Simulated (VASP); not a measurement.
# AgI: electron bands, by element

AgI, hexagonal, space group P6₃mc (No. 186); a = 4.598 Å and c = 7.514 Å. An LDA calculation by VASP (a plane-wave cutoff of 350 eV and 9 × 9 × 4 k-points). The size of the dots shows how much of each state lies on each element, as shares of the weight projected on atoms.

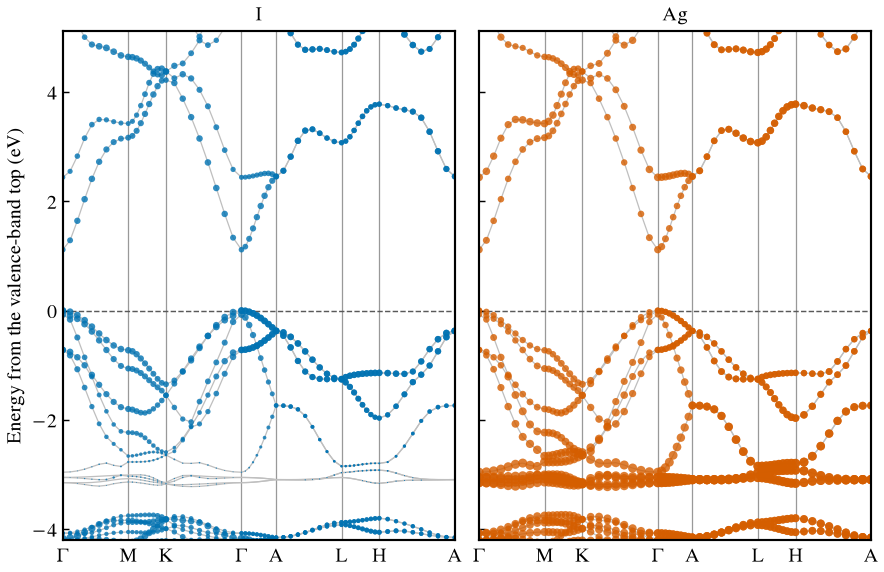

At the valence-band top, at Γ, 54 % of the weight lies on I and 46 % on Ag. At the conduction-band bottom, at Γ, 63 % of the weight lies on Ag and 37 % on I. Both band edges lie at Γ on this path. The smallest gap on the path, 1.11 eV, is a vertical one to within 0.01 eV. LDA as a rule gives too small a gap, so the measured one is probably larger. No spin–orbit coupling is included, which for I changes the bands noticeably.

Cost of the run (VASP, SCF and bands, LDA, AgI, 4 atoms, k-mesh 9×9×4, cutoff 350 eV): 22 s of wall time on 8 MPI ranks of Intel Xeon 6975P-C (Granite Rapids), shared host.
